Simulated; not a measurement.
# CHP₂ (quartet): correlated methods under varied settings at a displaced geometry (v1)

Aim: run CHP₂ (quartet) at one geometry under a spread of methods and options, and see what each costs and gives.

Computed with an electronic-structure code, Gaussian basis. Level: the settings change from run to run.

21 further runs of the same task are left out: 4 that didn't finish, 17 set aside as unsound or not needed. Runs told in other sessions of the task aren't counted.

## (1) What is computed

The geometry is a PBE0/def2-TZVP stationary point (not a proven minimum) with its atoms shifted at random (size 0.040 Å).

4 atoms, charge 0, spin multiplicity 4.

Atoms are counted from 1 here; the program's logs count them from 0.

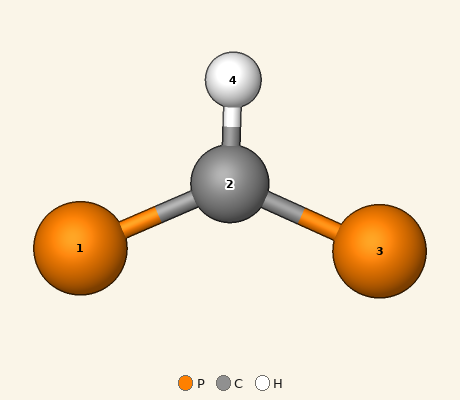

The geometry (phosphorus orange, carbon grey, hydrogen white); atoms are numbered from 1 in the order of the file.

## (2) HF (ROHF)/cc-pVDZ

File in.yaml:

```yaml
crystal:
  periodic: [false, false, false]
  atoms:
    - {symbol: P, position_ang: [-0.018591, -0.157624, 1.571933]}
    - {symbol: C, position_ang: [-0.019425, 0.562652, 0.013171]}
    - {symbol: P, position_ang: [0.028539, -0.114457, -1.577052]}
    - {symbol: H, position_ang: [-0.074237, 1.656374, 0.000360]}
basis:
  gaussian: {orbitals: cc-pVDZ, point_charges: [{charge: 0.50, position_ang: [4.716, 0.521, 0.914]}]}
magnetization: {spin_polarized: false, initial_magnetization: 3}
hamiltonian: {xc: hf, pseudopotentials: {relativity: none}}
output: {orbitals: {seedname: orbitals}}
```

On the command line:

```bash
$ dft run in.yaml --threads 1 --pin off --events-out ev --progress --plain --max-ram 2393MiB
```

Output:

```text
Functional definition: HF
  name "HF"
  cite "Fock, Z. Phys. 61, 126 (1930) doi:10.1007/BF01340294"
  parent pbe
  exchange = exact_x
  correlation = 0
560 factors; integrals over basis functions are off by at most 1.4e-3 eV
mean field evaluation 1: about -19586.7001 eV, gradient 1.5e1 eV
mean field evaluation 2: about -19586.7497 eV, gradient 1.5e1 eV
mean field evaluation 4: about -19587.9063 eV, gradient 2.9e0 eV
mean field evaluation 8: about -19587.9467 eV, gradient 1.7e-1 eV
mean field evaluation 16: about -19587.7328 eV, gradient 2.1e0 eV
mean field evaluation 32: about -19587.9205 eV, gradient 4.8e-1 eV
mean field evaluation 64: about -19587.9359 eV, gradient 1.5e-1 eV
mean field evaluation 96: about -19587.6855 eV, gradient 6.8e0 eV
mean field -19587.96325603 eV, -719.8443724607 hartree, gradient 1.7e-5 eV, S^2 3.750000; 1 other end points of the search recorded, 0 dependent functions left out
reference -19587.96325603 eV, -719.8443724607 hartree; 20, 17 occupied and 35, 38 virtual orbitals, 560 factors
Total energy: -19587.96325603 eV, -719.8443724607 hartree
```

It took 1.3 s on 1 thread of Arm Neoverse V1, shared host.

## (3) MP2 on ROHF/STO-3G

File in.yaml:

```yaml
crystal:
  periodic: [false, false, false]
  atoms:
    - {symbol: P, position_ang: [-0.018591, -0.157624, 1.571933]}
    - {symbol: C, position_ang: [-0.019425, 0.562652, 0.013171]}
    - {symbol: P, position_ang: [0.028539, -0.114457, -1.577052]}
    - {symbol: H, position_ang: [-0.074237, 1.656374, 0.000360]}
basis:
  gaussian: {orbitals: STO-3G, point_charges: [{charge: -0.50, position_ang: [3.178, 0.300, -0.283]}]}
magnetization: {spin_polarized: false, initial_magnetization: 3}
correlation: {method: mp2, electrons: outside_noble_gas}
```

Launched as before.

Output, shortened:

```text
Functional definition: HF
  name "HF"
  cite "Fock, Z. Phys. 61, 126 (1930) doi:10.1007/BF01340294"
  parent pbe
[...]
271 factors; integrals over basis functions are off by at most 2.3e-5 eV
[...]
mean field -19366.49367336 eV, -711.7055154151 hartree, gradient 1.6e-6 eV, S^2 3.750000; 1 other end points of the search recorded, 0 dependent functions left out
[...]
unrestricted determinant -19368.10747072 eV, -711.7648213740 hartree, S^2 4.3013
11 core orbitals not correlated: weight in the atoms' cores, before any rotation towards them, 1.000 or more for the frozen orbitals, at most 0.000 for the correlated occupied ones
reference -19366.49367336 eV, -711.7055154151 hartree; 9, 6 occupied and 4, 7 virtual orbitals, 271 factors
second order -3.29680256 eV of doubles, -0.18759540 eV of singles
Total energy: -19369.97807132 eV, -711.8335646782 hartree
```

It took 0.21 s on 1 thread of Arm Neoverse V1, shared host.

## (4) CCSDT(Q) on UHF/STO-3G

File in.yaml:

```yaml
crystal:
  periodic: [false, false, false]
  atoms:
    - {symbol: P, position_ang: [-0.018591, -0.157624, 1.571933]}
    - {symbol: C, position_ang: [-0.019425, 0.562652, 0.013171]}
    - {symbol: P, position_ang: [0.028539, -0.114457, -1.577052]}
    - {symbol: H, position_ang: [-0.074237, 1.656374, 0.000360]}
basis:
  gaussian: {orbitals: STO-3G}
magnetization: {spin_polarized: true, initial_magnetization: 3}
correlation: {method: ccsdt_q, electrons: valence}
accuracy: high
```

Launched as before.

Output, shortened:

```text
Functional definition: HF
  name "HF"
  cite "Fock, Z. Phys. 61, 126 (1930) doi:10.1007/BF01340294"
  parent pbe
[...]
430 factors; integrals over basis functions are off by at most 1.2e-8 eV
[...]
mean field -19368.03692675 eV, -711.7622289310 hartree, gradient 1.3e-8 eV, S^2 4.295341; 2 other end points of the search recorded, 0 dependent functions left out
11 core orbitals not correlated: weight in the atoms' cores, before any rotation towards them, 1.000 or more for the frozen orbitals, at most 0.000 for the correlated occupied ones
reference -19368.03692675 eV, -711.7622289310 hartree; 9, 6 occupied and 4, 7 virtual orbitals, 430 factors
second order -1.89801304 eV of doubles, -0.00000000 eV of singles
cycle   1  -2.22866193 eV  change   -3.3e-1 eV  update   8.0e-2
[...]
cycle  36  -2.92916783 eV  change  -8.7e-10 eV  update  2.7e-10
perturbative correction -0.01250234 eV, -0.0004594526 hartree
Total energy: -19370.97859692 eV, -711.8703333159 hartree
```

It took 2.6 s on 1 thread of Arm Neoverse V1, shared host.

From the report: ⟨S²⟩ of the determinant 4.295 (pure quartet: 3.75); correlation -2.9417 eV; T1 0.045; largest double amplitude 0.19. The determinant of CCSDT(Q) (⟨S²⟩ 4.30) is far from a pure spin state, so its energy mixes those of several spin states; high orders of coupled cluster remove much of that, low ones don't.

## (5) HF (ROHF)/6-31G*

Changes to in.yaml since step 4:

```diff
@@ -8,5 +8,5 @@
 basis:
-  gaussian: {orbitals: STO-3G}
-magnetization: {spin_polarized: true, initial_magnetization: 3}
-correlation: {method: ccsdt_q, electrons: valence}
-accuracy: high
+  gaussian: {orbitals: "6-31G*"}
+magnetization: {spin_polarized: false, initial_magnetization: 3}
+hamiltonian: {xc: hf}
+output: {orbitals: {seedname: orbitals}}
```

Launched as before.

Output:

```text
Functional definition: HF
  name "HF"
  cite "Fock, Z. Phys. 61, 126 (1930) doi:10.1007/BF01340294"
  parent pbe
  exchange = exact_x
  correlation = 0
508 factors; integrals over basis functions are off by at most 7.9e-4 eV
mean field evaluation 1: about -19585.7434 eV, gradient 1.3e1 eV
mean field evaluation 2: about -19585.7873 eV, gradient 1.3e1 eV
mean field evaluation 4: about -19586.8518 eV, gradient 2.6e0 eV
mean field evaluation 8: about -19586.8784 eV, gradient 1.4e-1 eV
mean field evaluation 16: about -19586.8948 eV, gradient 1.8e-1 eV
mean field evaluation 32: about -19586.8885 eV, gradient 2.5e-1 eV
mean field evaluation 64: about -19586.8727 eV, gradient 2.0e-2 eV
mean field evaluation 96: about -19586.8791 eV, gradient 1.1e-1 eV
mean field -19586.89549648 eV, -719.8051330211 hartree, gradient 1.9e-5 eV, S^2 3.750000; 1 other end points of the search recorded, 0 dependent functions left out
reference -19586.89549648 eV, -719.8051330211 hartree; 20, 17 occupied and 35, 38 virtual orbitals, 508 factors
Total energy: -19586.89549648 eV, -719.8051330211 hartree
```

It took 0.99 s on 1 thread of Arm Neoverse V1, shared host.

## (6) BCCD on UHF/6-31G

Changes to in.yaml since step 5:

```diff
@@ -8,5 +8,6 @@
 basis:
-  gaussian: {orbitals: "6-31G*"}
-magnetization: {spin_polarized: false, initial_magnetization: 3}
-hamiltonian: {xc: hf}
-output: {orbitals: {seedname: orbitals}}
+  gaussian: {orbitals: 6-31G, fitting: {mean_field: def2-universal-jkfit}}
+magnetization: {spin_polarized: true, initial_magnetization: 3}
+correlation: {method: bccd, electrons: all}
+accuracy: high
+scf: {omitted_lower_state_checks: [cluster_reference]}
```

Launched as before.

Output, shortened:

```text
Functional definition: HF
  name "HF"
  cite "Fock, Z. Phys. 61, 126 (1930) doi:10.1007/BF01340294"
  parent pbe
[...]
349 factors; integrals over basis functions are off by at most 4.2e-2 eV
[...]
mean field -19586.27636029 eV, -719.7823801858 hartree, gradient 4.6e-8 eV, S^2 4.147934; 0 other end points of the search recorded, 0 dependent functions left out
reference -19586.27636029 eV, -719.7823801858 hartree; 20, 17 occupied and 17, 20 virtual orbitals, 349 factors
second order -3.95163432 eV of doubles, -0.00000000 eV of singles
cycle   1  -4.36745265 eV  change   -4.2e-1 eV  update   9.0e-2
[...]
cycle  28  -4.81574443 eV  change    1.1e-9 eV  update   1.1e-9
Total energy: -19591.09210473 eV, -719.9593555295 hartree
Checks for a lower state left out: cluster_reference
```

Wall time 7 s (1 thread of Arm Neoverse V1, shared host).

From the report: ⟨S²⟩ of the determinant 4.148 (pure quartet: 3.75); correlation -4.8157 eV; largest double amplitude 0.13.

## (7) NEVPT2(5,4)/STO-3G

File in.yaml:

```yaml
crystal:
  periodic: [false, false, false]
  atoms:
    - {symbol: P, position_ang: [-0.018591, -0.157624, 1.571933]}
    - {symbol: C, position_ang: [-0.019425, 0.562652, 0.013171]}
    - {symbol: P, position_ang: [0.028539, -0.114457, -1.577052]}
    - {symbol: H, position_ang: [-0.074237, 1.656374, 0.000360]}
basis:
  gaussian: {orbitals: STO-3G}
magnetization: {spin_polarized: false, initial_magnetization: 3}
correlation: {method: sc_nevpt2, electrons: all, active_space: {window: {electrons: 5, orbitals: 4}}}
```

Same command.

Output:

```text
Functional definition: HF
  name "HF"
  cite "Fock, Z. Phys. 61, 126 (1930) doi:10.1007/BF01340294"
  parent pbe
  exchange = exact_x
  correlation = 0
271 factors; integrals over basis functions are off by at most 2.3e-5 eV
mean field evaluation 1: about -19365.7317 eV, gradient 9.5e0 eV
mean field evaluation 2: about -19365.7779 eV, gradient 9.5e0 eV
mean field evaluation 4: about -19366.3658 eV, gradient 1.0e0 eV
mean field evaluation 8: about -19366.3681 eV, gradient 1.2e-1 eV
mean field evaluation 16: about -19366.4408 eV, gradient 2.7e-4 eV
mean field -19366.44081644 eV, -711.7035729589 hartree, gradient 1.2e-6 eV, S^2 3.750000; 1 other end points of the search recorded, 0 dependent functions left out
reference -19366.44081644 eV, -711.7035729589 hartree; 20, 17 occupied and 4, 7 virtual orbitals, 271 factors
state -19366.44081644 eV, -711.7035729589 hartree
state -19366.44081644 eV, -711.7035729589 hartree; corrected -19369.86406942 eV, -711.8293751858 hartree
WARN: 1 active orbitals are nearly empty or full. The corrections depend on them more than the energy does, and are more stable in an active space without them
Total energy: -19369.86406942 eV, -711.8293751858 hartree
```

Wall time 0.33 s (1 thread of Arm Neoverse V1, shared host).

From the report: 4 determinants; active occupations 2.00, 1.00, 1.00, 1.00. The report marks this result as in doubt.

## (8) MRCISD+Q(9,7)/STO-3G

Changes to in.yaml since step 7:

```diff
@@ -10,2 +10,2 @@
 magnetization: {spin_polarized: false, initial_magnetization: 3}
-correlation: {method: sc_nevpt2, electrons: all, active_space: {window: {electrons: 5, orbitals: 4}}}
+correlation: {method: fic_mrcisd_q, electrons: outside_noble_gas, active_space: {window: {electrons: 9, orbitals: 7}, states: [{multiplicity: 4, weights: [0.5, 1]}, {multiplicity: 6, weights: [1]}]}}
```

Same command.

Output, shortened:

```text
Functional definition: HF
  name "HF"
  cite "Fock, Z. Phys. 61, 126 (1930) doi:10.1007/BF01340294"
  parent pbe
[...]
418 factors; integrals over basis functions are off by at most 3.4e-8 eV
[...]
mean field -19366.44092013 eV, -711.7035767695 hartree, gradient 2.9e-6 eV, S^2 3.750000; 1 other end points of the search recorded, 0 dependent functions left out
reference -19366.44092013 eV, -711.7035767695 hartree; 20, 17 occupied and 4, 7 virtual orbitals, 418 factors
state -19368.34800541 eV, -711.7736608612 hartree
state -19365.75828695 eV, -711.6784904630 hartree
contracted CI cycle   1: correlation 0.00000000 eV, 0.0000000000 hartree, residual 1.07e1 eV
contracted CI cycle   2: correlation -2.30893537 eV, -0.0848518098 hartree, residual 2.28e0 eV
contracted CI cycle   3: correlation -2.43623332 eV, -0.0895299232 hartree, residual 4.84e-1 eV
[...]
state -19365.75828695 eV, -711.6784904630 hartree; corrected -19368.02016434 eV, -711.7616129239 hartree
state -19364.79175613 eV, -711.6429711104 hartree
contracted CI cycle   1: correlation 0.00000000 eV, 0.0000000000 hartree, residual 9.30e0 eV
contracted CI cycle   2: correlation -1.88887838 eV, -0.0694150001 hartree, residual 1.75e0 eV
contracted CI cycle   3: correlation -1.97303269 eV, -0.0725076140 hartree, residual 4.00e-1 eV
contracted CI cycle   4: correlation -1.97817979 eV, -0.0726967663 hartree, residual 1.20e-1 eV
contracted CI cycle   5: correlation -1.97864118 eV, -0.0727137222 hartree, residual 3.42e-2 eV
contracted CI cycle   6: correlation -1.97867676 eV, -0.0727150296 hartree, residual 9.53e-3 eV
contracted CI cycle   7: correlation -1.97867927 eV, -0.0727151220 hartree, residual 2.63e-3 eV
contracted CI cycle   8: correlation -1.97867947 eV, -0.0727151292 hartree, residual 7.16e-4 eV
state -19364.79175613 eV, -711.6429711104 hartree; corrected -19366.87950726 eV, -711.7196945495 hartree
Total energy: -19368.14744921 eV, -711.7662905567 hartree
```

Run time: 3 s. Hardware: 1 thread of Arm Neoverse V1, shared host.

From the report: 245 determinants; active occupations (of the averaged states) 2.00, 2.00, 1.27, 1.01, 1.00, 1.00, 0.72.

## (9) BCCD on UHF/cc-pVDZ

File in.yaml:

```yaml
crystal:
  periodic: [false, false, false]
  atoms:
    - {symbol: P, position_ang: [-0.018591, -0.157624, 1.571933]}
    - {symbol: C, position_ang: [-0.019425, 0.562652, 0.013171]}
    - {symbol: P, position_ang: [0.028539, -0.114457, -1.577052]}
    - {symbol: H, position_ang: [-0.074237, 1.656374, 0.000360]}
basis:
  gaussian: {orbitals: cc-pVDZ}
magnetization: {spin_polarized: true, initial_magnetization: 3}
correlation: {method: bccd, electrons: valence, diis_vectors: 12}
scf: {omitted_lower_state_checks: [cluster_reference]}
output: {forces: true}
```

Launched as before.

Output, shortened:

```text
Functional definition: HF
  name "HF"
  cite "Fock, Z. Phys. 61, 126 (1930) doi:10.1007/BF01340294"
  parent pbe
[...]
560 factors; integrals over basis functions are off by at most 1.4e-3 eV
[...]
mean field -19588.93979640 eV, -719.8802596573 hartree, gradient 2.0e-6 eV, S^2 4.133679; 2 other end points of the search recorded, 0 dependent functions left out
11 core orbitals not correlated: weight in the atoms' cores, before any rotation towards them, 1.000 or more for the frozen orbitals, at most 0.000 for the correlated occupied ones
reference -19588.93979640 eV, -719.8802596573 hartree; 9, 6 occupied and 35, 38 virtual orbitals, 560 factors
second order -7.56007619 eV of doubles, -0.00000000 eV of singles
cycle   1  -8.35840810 eV  change   -8.0e-1 eV  update   1.0e-1
[...]
cycle  17  -8.86602962 eV  change    2.4e-6 eV  update   9.5e-7
[...]
Total energy: -19597.80582602 eV, -720.2060802363 hartree
Atom 0 at    -0.018591    -0.157624     1.571933 Å, force     0.017142    -0.433776     0.699470 eV/Å
Atom 1 at    -0.019425     0.562652     0.013171 Å, force    -0.043845     0.345041    -0.244047 eV/Å
Atom 2 at     0.028539    -0.114457    -1.577052 Å, force     0.036647    -0.416548    -0.554370 eV/Å
Atom 3 at    -0.074237     1.656374     0.000360 Å, force    -0.009944     0.505283     0.098947 eV/Å
Dipole moment:    -0.007817     0.140330     0.001603 e Å
Checks for a lower state left out: cluster_reference
```

Wall time 8.5 s (1 thread of Arm Neoverse V1, shared host).

From the report: ⟨S²⟩ of the determinant 4.134 (pure quartet: 3.75); correlation -8.8660 eV; largest double amplitude 0.10.

## (10) MP2 on UHF/STO-3G

Changes to in.yaml since step 9:

```diff
@@ -8,6 +8,5 @@
 basis:
-  gaussian: {orbitals: cc-pVDZ}
+  gaussian: {orbitals: STO-3G}
 magnetization: {spin_polarized: true, initial_magnetization: 3}
-correlation: {method: bccd, electrons: valence, diis_vectors: 12}
-scf: {omitted_lower_state_checks: [cluster_reference]}
-output: {forces: true}
+correlation: {method: mp2, electrons: outside_noble_gas}
+accuracy: high
```

Launched as before.

Output:

```text
Functional definition: HF
  name "HF"
  cite "Fock, Z. Phys. 61, 126 (1930) doi:10.1007/BF01340294"
  parent pbe
  exchange = exact_x
  correlation = 0
430 factors; integrals over basis functions are off by at most 1.2e-8 eV
mean field evaluation 1: about -19365.6450 eV, gradient 9.0e0 eV
mean field evaluation 2: about -19365.6966 eV, gradient 9.0e0 eV
mean field evaluation 4: about -19367.2546 eV, gradient 3.9e0 eV
mean field evaluation 8: about -19368.0417 eV, gradient 2.5e-1 eV
mean field evaluation 16: about -19368.0369 eV, gradient 1.3e-8 eV
mean field evaluation 32: about -19362.6080 eV, gradient 8.7e0 eV
mean field -19368.03692675 eV, -711.7622289310 hartree, gradient 1.3e-8 eV, S^2 4.295341; 2 other end points of the search recorded, 0 dependent functions left out
11 core orbitals not correlated: weight in the atoms' cores, before any rotation towards them, 1.000 or more for the frozen orbitals, at most 0.000 for the correlated occupied ones
reference -19368.03692675 eV, -711.7622289310 hartree; 9, 6 occupied and 4, 7 virtual orbitals, 430 factors
second order -1.89801304 eV of doubles, -0.00000000 eV of singles
Total energy: -19369.93493979 eV, -711.8319796238 hartree
```

Wall time 0.3 s (1 thread of Arm Neoverse V1, shared host).

From the report: ⟨S²⟩ of the determinant 4.295 (pure quartet: 3.75). The determinant of MP2 (⟨S²⟩ 4.30) is far from a pure spin state, so its energy mixes those of several spin states; that is harmless only where they are near-degenerate.

## (11) All runs side by side

Where basis and cores are those of an earlier UCCSDT(Q)/cc-pVDZ run (-19598.2777 eV), and the records show the same count of frozen orbitals and kind of state, the miss against it is given; a blank cell means that this couldn't be shown. † marks a result that the program doubts.

| level | correlated | functions | energy (eV) | from UCCSDT(Q) (meV) | time |
| --- | --- | --- | --- | --- | --- |
| HF (ROHF)/cc-pVDZ (beside a point charge) |  | 55 | -19587.9633 |  | 1.3 s |
| MP2 on ROHF/STO-3G (beside a point charge) | outside noble gas | 24 | -19369.9781 |  | 0.21 s |
| CCSDT(Q) on UHF/STO-3G | valence | 24 | -19370.9786 |  | 2.6 s |
| HF (ROHF)/6-31G* |  | 55 | -19586.8955 |  | 0.99 s |
| BCCD on UHF/6-31G | all | 37 | -19591.0921 |  | 7 s |
| NEVPT2(5,4)/STO-3G † | all | 24 | -19369.8641 |  | 0.33 s |
| MRCISD+Q(9,7)/STO-3G (mean of several states) | outside noble gas | 24 | -19368.1474 |  | 3 s |
| BCCD on UHF/cc-pVDZ | valence | 55 | -19597.8058 | 471.9 | 8.5 s |
| MP2 on UHF/STO-3G | outside noble gas | 24 | -19369.9349 |  | 0.3 s |

## (12) Results

| quantity | value |
| --- | --- |
| runs | 9 |
| quickest | MP2 on ROHF/STO-3G (beside a point charge), 0.21 s |
| slowest | BCCD on UHF/cc-pVDZ, 8.5 s |

Total energies in different bases, with other cores or another treatment of relativity can't be set against each other. BCCD on UHF/cc-pVDZ took 41 times as long as MP2 on ROHF/STO-3G (beside a point charge); the jobs differ in more than the method.
